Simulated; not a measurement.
# Na2LiNF6: a trial structure relaxed, part 2 of 2

Where does Na2LiNF6 go from the start given, structure listed in a database for this formula (Fm-3m, No. 225)?

DFT r2SCAN, scalar-relativistic, plane waves, PAW. Earlier steps stand in the parts before.

## (3) Relaxing cell and atoms

The input, input.yaml:

```yaml
crystal:
  lattice:
    - [0.0, 3.794373, 3.794373]
    - [3.794373, 0.0, 3.794373]
    - [3.794373, 3.794373, 0.0]
  atoms:
    - { symbol: Na, position: [0.25, 0.25, 0.25] }
    - { symbol: Na, position: [0.75, 0.75, 0.75] }
    - { symbol: Li, position: [0.5, 0.5, 0.5] }
    - { symbol: "N", position: [0.0, 0.0, 0.0] }
    - { symbol: F, position: [0.238884, 0.761116, 0.761116] }
    - { symbol: F, position: [0.238884, 0.761116, 0.238884] }
    - { symbol: F, position: [0.761116, 0.238884, 0.761116] }
    - { symbol: F, position: [0.761116, 0.761116, 0.238884] }
    - { symbol: F, position: [0.238884, 0.238884, 0.761116] }
    - { symbol: F, position: [0.761116, 0.238884, 0.238884] }
basis:
  ecutwfc: 500
kpoints:
  mp_grid: { grid: [6, 6, 6] }
hamiltonian:
  xc: r2scan
scf:
  occupations: { method: gaussian, width: 0.02 }
output:
  forces: true
  stress: true
  eigenvalues: true
relax:
  adjacent_minimum: "off"
  f_tol: 0.01
  max_steps: 80
  cell: { stress_tol: 0.05 }
```

Started as:

```bash
dft run input.yaml --threads 1 --pin off --max-ram 2560MiB --backend cpu --events-out ev --progress --plain --runs-dir out
```

Log:

```text
Warning: RAYON_NUM_THREADS=1 ignored (pool sized by the plan → 1); use --threads N
Engine: dft, aarch64-unknown-linux-gnu
Pseudopotentials: kind: paw
Pseudopotential: Na, paw, valence charge 9, recommended cutoff 500 eV (meta_gga), Na.paw
Pseudopotential: Li, paw, valence charge 3, recommended cutoff 500 eV (meta_gga), Li.paw
Pseudopotential: N, paw, valence charge 5, recommended cutoff 500 eV (meta_gga), N.paw
Pseudopotential: F, paw, valence charge 7, recommended cutoff 500 eV (meta_gga), F.paw
Functional definition: r2SCAN
  parameter k0 = 0.174
  parameter k1 = 0.065
  parameter a1 = 4.9479
  exchange = r2scan_x(k0 = k0, k1 = k1, a1 = a1)
  correlation = r2scan_c
Crystal: 10 atoms, lattice volume = 109.257 Å³
Basis set: ecut = 500 eV, 2733 PW (Γ), exchange–correlation on 160×160×160 points (64 copies of the dense FFT grid, shifted against one another)
Bands: 44, of which v1, the nominal top of the filled ones, is band 34 counted from 1 (33 counted from 0)
Symmetry: 48 space group operations
Space group: Fm-3m (ITA 225), of the structure as read, at distance tolerance 4.8e-5 Å
k-points: 16 of 216
Non-local potential: Na, projectors of the file, l = 0: 3, l = 1: 2, l = 2: 1
Non-local potential: Li, projectors of the file, l = 0: 3, l = 1: 2, l = 2: 1
Non-local potential: N, projectors of the file, l = 0: 2, l = 1: 2, l = 2: 1
Non-local potential: F, projectors of the file, l = 0: 2, l = 1: 2, l = 2: 1
PAW form: soft (Blöchl's): semilocal exchange-correlation on the pseudo side does not see the compensation charge
PAW frozen core: Na, regenerated for the run's functional (the file was generated under x = pbe(κ = 0.804, μ = 0.2195149727645171), c = pbe(β = 0.06672455060314922))
PAW frozen core: N, regenerated for the run's functional (the file was generated under x = pbe(κ = 0.804, μ = 0.2195149727645171), c = pbe(β = 0.06672455060314922))
PAW frozen core: F, regenerated for the run's functional (the file was generated under x = pbe(κ = 0.804, μ = 0.2195149727645171), c = pbe(β = 0.06672455060314922))
PAW one-centre angular grid: Na, 302 points (default); XC on 339 of its mesh's 2595 points in the sphere
PAW one-centre angular grid: Li, 302 points (default); XC on 327 of its mesh's 2665 points in the sphere
PAW one-centre angular grid: N, 302 points (default); XC on 160 Gauss nodes
PAW one-centre angular grid: F, 302 points (default); XC on 160 Gauss nodes
Initial density: superposition of atomic densities (neutral atoms: chi_scale 0, normalization atom), corrected by the library's trained network
Initial wavefunctions: pseudopotential atomic-orbital guess
Functional: x = r2scan, c = r2scan; τ floored in thin density (d = 2e-4 eV/Å³)
SCF iter   1: F=—  HF=-8424.835727 eV  |F-HF|=—  |Δ(HF+E_count)|=         —  Δρ=1.70e-2  dr2=3.00e-1  dr2_τ=2.82e-1  ethr=1.77e-3  ⟨swp⟩=6.2  Hψ=2550  notcnv=0
preconditioner: auto → Resta (q_TF=auto, 2.521 Å⁻¹)  ε∞=2.9  [insulator: Δε(μ)=3.283 eV  Ē_g=20.482 eV  σ=0.020 eV  W_gap=1.00  n_scr=26 (ndim 8)  ℏωp=28.0 eV  f_vac=0.071  D(μ)=0.00/eV (n_scr^D=0)  ε∞_Penn≈2.9]
SCF iter   2: F=—  HF=-8424.921052 eV  |F-HF|=—  |Δ(HF+E_count)|=   8.53e-2  Δρ=1.15e-2  dr2=1.36e-1  dr2_τ=3.15e-2  ethr=4.42e-4  ⟨swp⟩=2.9  Hψ=1263  notcnv=0  defer=74
SCF iter   3: F=—  HF=-8424.898833 eV  |F-HF|=—  |Δ(HF+E_count)|=   2.22e-2  Δρ=2.76e-3  dr2=6.50e-3  dr2_τ=7.57e-4  ethr=2.00e-4  ⟨swp⟩=2.0  Hψ=735  notcnv=0  defer=74
SCF iter   4: F=—  HF=-8424.896639 eV  |F-HF|=—  |Δ(HF+E_count)|=   2.19e-3  Δρ=6.92e-4  dr2=4.99e-4  dr2_τ=4.04e-5  ethr=9.55e-6  ⟨swp⟩=2.5  Hψ=1049  notcnv=0  defer=74
SCF iter   5: F=—  HF=-8424.896595 eV  |F-HF|=—  |Δ(HF+E_count)|=   4.37e-5  Δρ=1.37e-4  dr2=1.64e-5  dr2_τ=2.02e-6  ethr=7.34e-7  ⟨swp⟩=2.0  Hψ=819  notcnv=0  defer=74
SCF iter   6: F=—  HF=-8424.896597 eV  |F-HF|=—  |Δ(HF+E_count)|=   2.24e-6  Δρ=1.92e-5  dr2=2.41e-7  dr2_τ=3.63e-8  ethr=2.41e-8  ⟨swp⟩=2.0  Hψ=1138  notcnv=0  defer=74
SCF iter   7: F=-8424.896598 eV  HF=-8424.896598 eV  |F-HF|=7.29e-9  |Δ(HF+E_count)|=   9.97e-8  Δρ=3.70e-6  dr2=1.61e-8  dr2_τ=1.01e-9  ethr=1.47e-10  ⟨swp⟩=9.6  Hψ=2912  notcnv=0
SCF 1 converged in 7 iterations: F = -8424.896598 eV  dr2 = 1.61e-8
relax step   1: F+E_penalty+E_count = -8424.89659753 eV  Δ(F+E_penalty+E_count) = +0.000e0 eV  max|allowed force component| = 1.540e-1 eV/Å  Δτ_max = 0.0000 Å  P = -3.813 GPa  Ω = 109.257 Å³  (7 SCF iters, dr2 threshold 1.00e-7 eV, accepted)
Crystal: 10 atoms, lattice volume = 106.108 Å³
Initial density: handed on by an earlier stage of this run
Initial wavefunctions: those handed on with the density
iter 1 solved again at ethr=3.13e-5 eV; its pass at ethr=3.10e-3 eV (dr2=2.13e-2 eV) is discarded
SCF iter   1: F=—  HF=-8424.915421 eV  |F-HF|=—  |Δ(HF+E_count)|=         —  Δρ=3.40e-3  dr2=2.13e-2  dr2_τ=3.81e-2  ethr=3.13e-5  ⟨swp⟩=2.8  Hψ=2999  notcnv=0
preconditioner: auto → Resta (q_TF=auto, 2.533 Å⁻¹)  ε∞=2.9  [insulator: Δε(μ)=3.146 eV  Ē_g=20.572 eV  σ=0.020 eV  W_gap=1.00  n_scr=26 (ndim 8)  ℏωp=28.4 eV  f_vac=0.064  D(μ)=0.00/eV (n_scr^D=0)  ε∞_Penn≈2.9]
SCF iter   2: F=—  HF=-8424.956773 eV  |F-HF|=—  |Δ(HF+E_count)|=   4.14e-2  Δρ=2.77e-3  dr2=6.87e-3  dr2_τ=1.50e-3  ethr=3.13e-5  ⟨swp⟩=3.1  Hψ=1447  notcnv=0
SCF iter   3: F=—  HF=-8424.955553 eV  |F-HF|=—  |Δ(HF+E_count)|=   1.22e-3  Δρ=9.69e-4  dr2=1.70e-3  dr2_τ=9.98e-5  ethr=1.01e-5  ⟨swp⟩=2.0  Hψ=1163  notcnv=0
SCF iter   4: F=—  HF=-8424.955008 eV  |F-HF|=—  |Δ(HF+E_count)|=   5.45e-4  Δρ=3.03e-4  dr2=1.84e-4  dr2_τ=3.83e-6  ethr=2.51e-6  ⟨swp⟩=2.0  Hψ=1101  notcnv=0
SCF iter   5: F=—  HF=-8424.954960 eV  |F-HF|=—  |Δ(HF+E_count)|=   4.85e-5  Δρ=6.92e-5  dr2=6.30e-6  dr2_τ=3.23e-7  ethr=2.71e-7  ⟨swp⟩=2.9  Hψ=1258  notcnv=0
SCF iter   6: F=-8424.954960 eV  HF=-8424.954960 eV  |F-HF|=9.15e-9  |Δ(HF+E_count)|=   4.60e-7  Δρ=1.64e-5  dr2=2.05e-7  dr2_τ=2.50e-8  ethr=1.47e-9  ⟨swp⟩=6.2  Hψ=2725  notcnv=0
SCF 2 converged in 6 iterations: F = -8424.954960 eV  dr2 = 2.05e-7
relax step   2: F+E_penalty+E_count = -8424.95496020 eV  Δ(F+E_penalty+E_count) = -5.836e-2 eV  max|allowed force component| = 1.439e-2 eV/Å  Δτ_max = 0.0001 Å  P = -1.824 GPa  Ω = 106.108 Å³  energy of the carried Pulay correction = +2.329e-3 eV  (6 SCF iters, dr2 threshold 1.00e-6 eV, accepted)
Crystal: 10 atoms, lattice volume = 102.282 Å³
Basis set: ecut = 500 eV, 2637 PW (Γ), exchange–correlation on 160×160×160 points (64 copies of the dense FFT grid, shifted against one another)
iter 1 solved again at ethr=3.39e-5 eV; its pass at ethr=3.10e-3 eV (dr2=2.30e-2 eV) is discarded
SCF iter   1: F=—  HF=-8424.953196 eV  |F-HF|=—  |Δ(HF+E_count)|=         —  Δρ=5.99e-3  dr2=2.31e-2  dr2_τ=1.30e-1  ethr=3.39e-5  ⟨swp⟩=3.2  Hψ=3109  notcnv=0
preconditioner: auto → Resta (q_TF=auto, 2.549 Å⁻¹)  ε∞=2.9  [insulator: Δε(μ)=3.132 eV  Ē_g=20.857 eV  σ=0.020 eV  W_gap=1.00  n_scr=26 (ndim 8)  ℏωp=28.9 eV  f_vac=0.054  D(μ)=0.00/eV (n_scr^D=0)  ε∞_Penn≈2.9]
SCF iter   2: F=—  HF=-8424.977449 eV  |F-HF|=—  |Δ(HF+E_count)|=   2.43e-2  Δρ=3.50e-3  dr2=6.49e-3  dr2_τ=1.30e-3  ethr=3.39e-5  ⟨swp⟩=3.1  Hψ=1549  notcnv=0
SCF iter   3: F=—  HF=-8424.976532 eV  |F-HF|=—  |Δ(HF+E_count)|=   9.18e-4  Δρ=1.68e-3  dr2=2.42e-3  dr2_τ=2.82e-4  ethr=9.55e-6  ⟨swp⟩=2.0  Hψ=1168  notcnv=0
SCF iter   4: F=—  HF=-8424.976072 eV  |F-HF|=—  |Δ(HF+E_count)|=   4.60e-4  Δρ=4.66e-4  dr2=1.51e-4  dr2_τ=1.17e-5  ethr=3.56e-6  ⟨swp⟩=3.0  Hψ=1206  notcnv=0
SCF iter   5: F=—  HF=-8424.976060 eV  |F-HF|=—  |Δ(HF+E_count)|=   1.13e-5  Δρ=1.46e-4  dr2=2.21e-5  dr2_τ=2.76e-6  ethr=2.22e-7  ⟨swp⟩=2.0  Hψ=1248  notcnv=0
SCF iter   6: F=-8424.976062 eV  HF=-8424.976061 eV  |F-HF|=5.42e-7  |Δ(HF+E_count)|=   8.76e-7  Δρ=3.74e-5  dr2=9.55e-7  dr2_τ=1.90e-7  ethr=1.47e-9  ⟨swp⟩=4.6  Hψ=2826  notcnv=0
SCF 3 converged in 6 iterations: F = -8424.976062 eV  dr2 = 9.55e-7
relax step   3: F+E_penalty+E_count = -8424.97606164 eV  Δ(F+E_penalty+E_count) = -2.110e-2 eV  max|allowed force component| = 5.117e-2 eV/Å  Δτ_max = 0.0143 Å  P = +0.272 GPa  Ω = 102.282 Å³  energy of the carried Pulay correction = +5.317e-3 eV  (6 SCF iters, dr2 threshold 1.00e-6 eV, accepted)
[... 10 lines left out ...]
relax step   4: F+E_penalty+E_count = -8424.97667136 eV  Δ(F+E_penalty+E_count) = -6.097e-4 eV  max|allowed force component| = 1.060e-2 eV/Å  Δτ_max = 0.0049 Å  P = +0.004 GPa  Ω = 102.943 Å³  energy of the carried Pulay correction = +4.787e-3 eV  (6 SCF iters, dr2 threshold 1.86e-7 eV, accepted)
[... 9 lines left out ...]
relax step   5: F+E_penalty+E_count = -8424.97671783 eV  Δ(F+E_penalty+E_count) = -4.647e-5 eV  max|allowed force component| = 7.139e-4 eV/Å  Δτ_max = 0.0007 Å  P = -0.004 GPa  Ω = 102.909 Å³  energy of the carried Pulay correction = +4.815e-3 eV  (5 SCF iters, dr2 threshold 7.02e-9 eV, accepted)
Initial wavefunctions: pseudopotential atomic-orbital guess (no wavefunctions were taken with the density)
iter 1 solved again at ethr=8.57e-8 eV; its pass at ethr=3.10e-3 eV (dr2=5.83e-5 eV) is discarded
SCF iter   1: F=—  HF=-8424.971031 eV  |F-HF|=—  |Δ(HF+E_count)|=         —  Δρ=2.81e-4  dr2=7.86e-6  dr2_τ=2.91e-5  ethr=8.57e-8  ⟨swp⟩=3.0  Hψ=4377  notcnv=0
preconditioner: auto → Resta (q_TF=auto, 2.546 Å⁻¹)  ε∞=2.9  [insulator: Δε(μ)=3.097 eV  Ē_g=20.700 eV  σ=0.020 eV  W_gap=1.00  n_scr=26 (ndim 8)  ℏωp=28.8 eV  f_vac=0.058  D(μ)=0.00/eV (n_scr^D=0)  ε∞_Penn≈2.9]
SCF iter   2: F=—  HF=-8424.971042 eV  |F-HF|=—  |Δ(HF+E_count)|=   1.10e-5  Δρ=1.42e-4  dr2=2.28e-6  dr2_τ=3.86e-6  ethr=1.16e-8  ⟨swp⟩=2.2  Hψ=1212  notcnv=0
SCF iter   3: F=—  HF=-8424.971052 eV  |F-HF|=—  |Δ(HF+E_count)|=   1.07e-5  Δρ=4.40e-5  dr2=1.32e-6  dr2_τ=2.44e-7  ethr=3.36e-9  ⟨swp⟩=2.0  Hψ=1200  notcnv=0
SCF iter   4: F=—  HF=-8424.971052 eV  |F-HF|=—  |Δ(HF+E_count)|=   1.60e-7  Δρ=7.77e-6  dr2=2.62e-8  dr2_τ=2.03e-8  ethr=1.94e-9  ⟨swp⟩=3.0  Hψ=1114  notcnv=0
SCF iter   5: F=—  HF=-8424.971052 eV  |F-HF|=—  |Δ(HF+E_count)|=   1.02e-8  Δρ=1.53e-6  dr2=6.49e-10  dr2_τ=3.99e-10  ethr=3.85e-11  ⟨swp⟩=2.1  Hψ=852  notcnv=0
SCF iter   6: F=-8424.971052 eV  HF=-8424.971052 eV  |F-HF|=3.64e-12  |Δ(HF+E_count)|=   1.48e-9  Δρ=1.81e-7  dr2=2.83e-11  dr2_τ=3.67e-12  ethr=1.00e-12  ⟨swp⟩=4.0  Hψ=2157  notcnv=0
SCF 6 converged in 6 iterations: F = -8424.971052 eV  dr2 = 2.83e-11
relax step   6: F+E_penalty+E_count = -8424.97105234 eV  Δ(F+E_penalty+E_count) = +5.665e-3 eV  max|allowed force component| = 6.199e-4 eV/Å  Δτ_max = 0.0000 Å  P = +0.035 GPa  Ω = 102.909 Å³  stress off target by 3.45e-2 GPa  SCF on the basis re-selected at this cell (its energy is not comparable with the rows above)  (6 SCF iters)
basis re-selected at this cell: Δ(F+E_penalty+E_count) = +5.665e-3 eV, ΔP = +0.038 GPa vs the last step (what re-selecting the basis moved, of the pressure what is left beyond the Pulay correction that the steps carried, after the strain that the cell walked since its last selection, with what the two solves' SCF thresholds leave and, on support functions, any second-order correction that the steps lacked; it is no measure of the basis error at this ecutwfc). This SCF's stress stands 3.45e-2 GPa from its target on what of the cell is left free (relax.cell.stress_tol is 5.00e-2 GPa) and its largest allowed force component is 6.20e-4 eV/Å (relax.f_tol is 1.00e-2 eV/Å): within both
SCF converged after 6 iterations
Free energy (F): -8424.971052 eV
Harris-Foulkes:  -8424.971052 eV  (|F-HF|=3.64e-12)
Internal energy: -8424.971052 eV  (E = F + TS)
E sigma→0 (E₀):  -8424.971052 eV
Fermi energy:    3.203400 eV
--- Per-component energies (eV) ---
  E_band       = -814.612834
  E_kinetic    = 1623.441545
  E_local      = -5791.046254  (includes V_loc(G=0)·N_el)
  E_nonlocal   = 683.302063
  E_hartree    = 2028.048309
  E_xc         = -616.622618
  E_vxc        = -905.922206  (∫ρ·V_xc dr)
  E_paw        = -1897.278258  (= ΣΔE_a)
  E_vpaw       = -548.514646  (= ΣTr[D̂ρ^β])
  E_aug_tail   = 0.006245  (compensation charges beyond the density's cutoff)
  E_vtau       = 68.023616  (kinetic-family band-sum trace: ∫τ·v_τ [+ j·A + Jᵃ·Aᵃ] dr)
  E_ewald      = -4454.551637
  E_core_change = -0.270448  (= ΣΔE_core)
  E_smearing   = -0.000000  (= −TS)
  E_closure    = -0.000000  (closes the sum)
  Σ components = -8424.971052   (vs F -8424.971052, Δ=0.00e0)
--- Forces (eV/Å), atoms counted from 1 ---
  atom   1  Na     0.00000000     0.00000000     0.00000000
  atom   2  Na    -0.00000000    -0.00000000    -0.00000000
  atom   3  Li     0.00000000    -0.00000000     0.00000000
  atom   4  N      0.00000000    -0.00000000    -0.00000000
  atom   5  F      0.00061986    -0.00000000    -0.00000000
  atom   6  F      0.00000000    -0.00061986    -0.00000000
  atom   7  F     -0.00000000     0.00061986    -0.00000000
  atom   8  F     -0.00000000    -0.00000000     0.00061986
  atom   9  F      0.00000000     0.00000000    -0.00061986
  atom  10  F     -0.00061986     0.00000000    -0.00000000
  max |Σ_I F_I| component: 4.34e-18 eV/Å
--- Stress (GPa, compression-positive) ---
        0.034522       0.000000      -0.000000
       -0.000000       0.034522      -0.000000
       -0.000000      -0.000000       0.034522
  P = ⅓ Tr σ = 0.0345 GPa (0.345 kbar)
--- Band table (eV; the first three rows and the last of 16) ---
  k-point 0: bands = ["-48.8429", "-48.8410", "-41.4625", "-21.8544", "-20.5456", "-20.5456", "-20.5456", "-20.0569", "-20.0569", "-19.2652", "-19.2652", "-19.2652", "-19.2487", "-19.2487", "-19.2487", "-12.3185", "-4.2504", "-4.2504", "-4.2504", "-1.8506", "-1.8506", "-1.8506", "-0.0827", "-0.0827", "-0.0072", "-0.0072", "-0.0072", "0.0733", "0.0733", "0.0733", "0.5401", "0.7902", "0.7902", "0.7902", "4.9256", "4.9256", "4.9256", "9.4263", "13.7980", "16.5593", "16.5593", "16.7905", "16.7905", "16.7905"]
  k-point 1: bands = ["-48.8428", "-48.8412", "-41.4625", "-21.8237", "-20.6073", "-20.5267", "-20.5267", "-20.0881", "-20.0881", "-19.2601", "-19.2601", "-19.2497", "-19.2439", "-19.2439", "-19.2425", "-12.2808", "-4.2891", "-4.1376", "-4.1376", "-1.8196", "-1.7599", "-1.7599", "-0.3158", "-0.3158", "-0.2836", "-0.1113", "-0.1113", "0.0403", "0.1359", "0.1359", "0.6969", "0.6969", "0.7369", "0.8307", "4.8817", "5.0762", "5.0762", "9.7714", "13.7994", "15.9631", "16.2355", "16.2355", "16.5824", "16.5824"]
  k-point 2: bands = ["-48.8424", "-48.8415", "-41.4625", "-21.7532", "-20.7360", "-20.4789", "-20.4789", "-20.1595", "-20.1595", "-19.2483", "-19.2483", "-19.2369", "-19.2369", "-19.2309", "-19.2216", "-12.2049", "-4.3642", "-3.8754", "-3.8754", "-1.7260", "-1.5397", "-1.5397", "-0.7584", "-0.7178", "-0.7178", "-0.4153", "-0.4153", "0.1677", "0.2126", "0.2126", "0.5434", "0.5434", "0.5979", "1.1462", "4.7953", "5.3503", "5.3503", "10.6918", "13.1874", "15.8756", "15.8756", "15.9600", "16.4208", "16.4208"]
  k-point 15: bands = ["-48.8421", "-48.8418", "-41.4624", "-21.6540", "-20.6688", "-20.6038", "-20.5906", "-20.2615", "-20.1001", "-19.2449", "-19.2434", "-19.2365", "-19.2183", "-19.2129", "-19.1899", "-12.0888", "-3.9929", "-3.9882", "-3.8867", "-1.8400", "-1.4272", "-1.1617", "-0.8209", "-0.7144", "-0.6359", "-0.6257", "-0.2825", "-0.1529", "-0.1054", "-0.0598", "0.0300", "0.2311", "0.6252", "1.6270", "5.2004", "5.2349", "5.2857", "12.4822", "13.2162", "13.5147", "14.2943", "15.8537", "17.2991", "18.7594"]
--- Relaxed structure (5 steps of the walk, 5 accepted, 1 SCFs on fresh bases) ---
  F+E_penalty+E_count = -8424.97105234 eV   max|allowed force component| = 6.199e-4 eV/Å   (the final SCF, on the basis selected at the relaxed cell)
  cell:  # Å, volume = 102.9087 Å³
    - [9.68120686076358e-34, 3.7194099315873825, 3.7194099315873825]
    - [3.7194099315873825, 3.184607522297784e-34, 3.7194099315873825]
    - [3.7194099315873825, 3.7194099315873825, 5.7322935370075375e-34]
  atoms:
    - { symbol: Na, position: [0.25, 0.25, 0.25] }
    - { symbol: Na, position: [0.75, 0.75, 0.75] }
    - { symbol: Li, position: [0.5, 0.5, 0.5] }
    - { symbol: N, position: [4.096789811652917e-19, -9.179380833433284e-20, -2.2501984144213884e-20] }
    - { symbol: F, position: [0.24018449809361198, 0.759815501906388, 0.7598155019063881] }
    - { symbol: F, position: [0.24018449809361198, 0.759815501906388, 0.24018449809361198] }
    - { symbol: F, position: [0.759815501906388, 0.24018449809361198, 0.7598155019063881] }
    - { symbol: F, position: [0.759815501906388, 0.759815501906388, 0.24018449809361198] }
    - { symbol: F, position: [0.240184498093612, 0.240184498093612, 0.759815501906388] }
    - { symbol: F, position: [0.759815501906388, 0.24018449809361198, 0.24018449809361198] }
```

It took 63 s on 1 thread of Arm Neoverse V1, shared host; peak memory 0.68 GiB.

Relaxation path:

```
step  E - E(step 1) (eV/cell)  largest force component (eV/Å)  pressure (GPa)  volume (Å³)
   1                   0.0000                          0.1540           -3.81       109.26
   2                  -0.0584                          0.0144           -1.82       106.11
   3                  -0.0795                          0.0512            0.27       102.28
   4                  -0.0801                          0.0106            0.00       102.94
   5                  -0.0801                          0.0007            0.00       102.91
   6                  -0.0745                          0.0006            0.03       102.91
```

Step 1 is the start. Step 6 repeats the geometry before it on a plane-wave basis chosen anew for that cell, so its energy need not be comparable with the rows above.

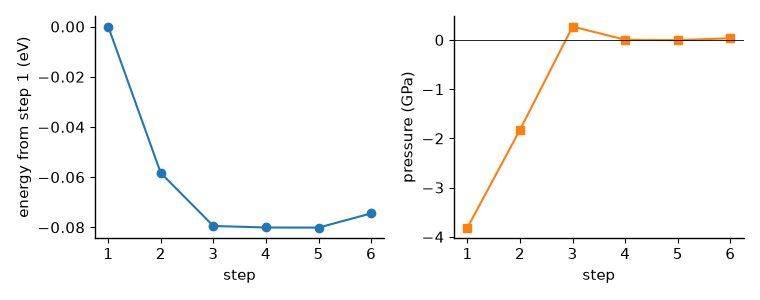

Energy and pressure along the relaxation.

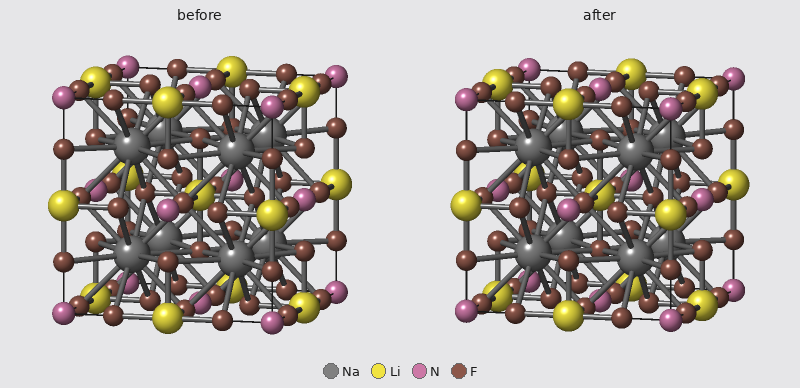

Before and after, at one scale.

Lengths and angles in the start's conventional setting:

|  | before | after | change |
| --- | --- | --- | --- |
| a (Å) | 7.589 | 7.439 | -2.0 % |
| b (Å) | 7.589 | 7.439 | -2.0 % |
| c (Å) | 7.589 | 7.439 | -2.0 % |
| volume (Å³/atom) | 10.93 | 10.29 | -5.8 % |
| shortest distance (Å) | 1.813 | 1.787 | -1.4 % |
| space group (0.01 Å) | Fm-3m | Fm-3m | same |

Forces and stress were held to the start's 48 operations: a distortion of lower symmetry was not tested.

## (4) Results

The summary covers parts 1 to 2. Changes of volume or cell count from the first structure of part 1.

Formation energies count from the elements, computed with the same settings in runs not shown here.

| quantity | value |
| --- | --- |
| cell (conventional) | a = 7.439 Å, b = 7.439 Å, c = 7.439 Å, α = 90.00°, β = 90.00°, γ = 90.00° |
| space group | Fm-3m (No. 225) |
| volume | 10.29 Å³/atom |
| gap on the mesh | 3.10 eV |
| formation energy from the elements | -1.666 eV/atom |

What this shows: The space group stayed Fm-3m, and from the first guess the volume went from 10.93 to 10.29 Å³/atom. With -1.67 eV/atom it lies under the elements, which doesn't yet make it stable against other compounds of them.

The gaps are Kohn-Sham values of a semilocal functional, not quasiparticle or optical gaps. Such gaps usually fall short of the measured ones.
